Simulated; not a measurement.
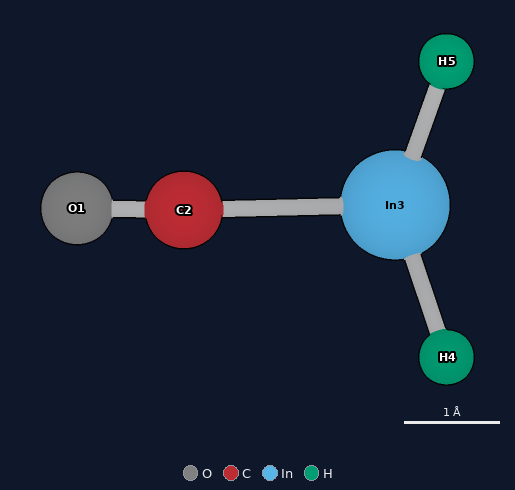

*The structure as given in the input (ball-and-stick view, seen on its broad side; atoms are numbered from 1 in the order of the input). Sticks mark near contacts.*

## CH₂InO: single-point calculation

CH₂InO, multiplicity 2, computed with UKS B3LYP-D4/def2-TZVPP.

The geometry comes from this level: PBE0-D4/def2-TZVP.

Input
```yaml
crystal:
  periodic: [false, false, false]
  atoms:
    - {symbol: O, position_ang: [0.839608, -0.832739, 2.145058]}
    - {symbol: C, position_ang: [0.580747, -0.524834, 1.082578]}
    - {symbol: In, position_ang: [-0.579934, 0.464654, -0.617690]}
    - {symbol: H, position_ang: [-1.282544, -0.850006, -1.471040]}
    - {symbol: H, position_ang: [0.442125, 1.742926, -1.138907]}
basis:
  gaussian: {orbitals: def2-TZVPP}
magnetization: {spin_polarized: true, initial_magnetization: 1}
hamiltonian: {xc: {name: B3LYP}, dispersion: d4}
```

Run on 2 threads of Arm Neoverse V2, 95 GiB of memory available, shared host.

Launched with:
```bash
dft run in.yaml --threads 2 --pin off --events-out ev --progress --plain --max-ram 4352MiB
```

Output
```
Functional definition: B3LYP
  name "B3LYP"
  cite "Stephens, Devlin, Chabalowski & Frisch, J. Phys. Chem. 98, 11623 (1994) doi:10.1021/j100096a001"
  cite "Becke, Phys. Rev. A 38, 3098 (1988) doi:10.1103/PhysRevA.38.3098"
  cite "Lee, Yang & Parr, Phys. Rev. B 37, 785 (1988) doi:10.1103/PhysRevB.37.785"
  cite "Vosko, Wilk & Nusair, Can. J. Phys. 58, 1200 (1980) doi:10.1139/p80-159"
  parameter a0 = 0.2
  parameter ax = 0.72
  parameter ac = 0.81
  exchange = (1 - a0 - ax)*slater_x + ax*b88_x + a0*exact_x
  correlation = (1 - ac)*vwn_rpa_c + ac*lyp_c
914 factors; their error is unknown
mean field evaluation 1: about -8287.4107 eV, gradient 3.2e1 eV
mean field evaluation 2: about -8275.5628 eV, gradient 6.2e1 eV
mean field evaluation 4: about -8291.5881 eV, gradient 5.8e0 eV
mean field evaluation 8: about -8291.7643 eV, gradient 1.5e-1 eV
mean field evaluation 16: about -8291.8084 eV, gradient 2.7e-4 eV
mean field -8291.80841958 eV, -304.7183390301 hartree, gradient 8.6e-5 eV, S^2 0.752007; 0 other end points of the search recorded, 0 dependent functions left out
reference -8291.80868381 eV, -304.7183487401 hartree; 19, 18 occupied and 121, 122 virtual orbitals, 914 factors
Total energy: -8291.92865214 eV, -304.7227574952 hartree
```

Key numbers

| quantity | value |
| --- | --- |
| outcome | converged |
| total energy | −8291.9287 eV |
| mean-field energy | −8291.8087 eV |
| dispersion energy | −0.1200 eV |
| ⟨S²⟩ | 0.752 |
| SCF solution under orbital rotations | stable |
| wall time | 2.9 s (CPU time 5.7 s) |
| peak memory | 0.31 GiB |
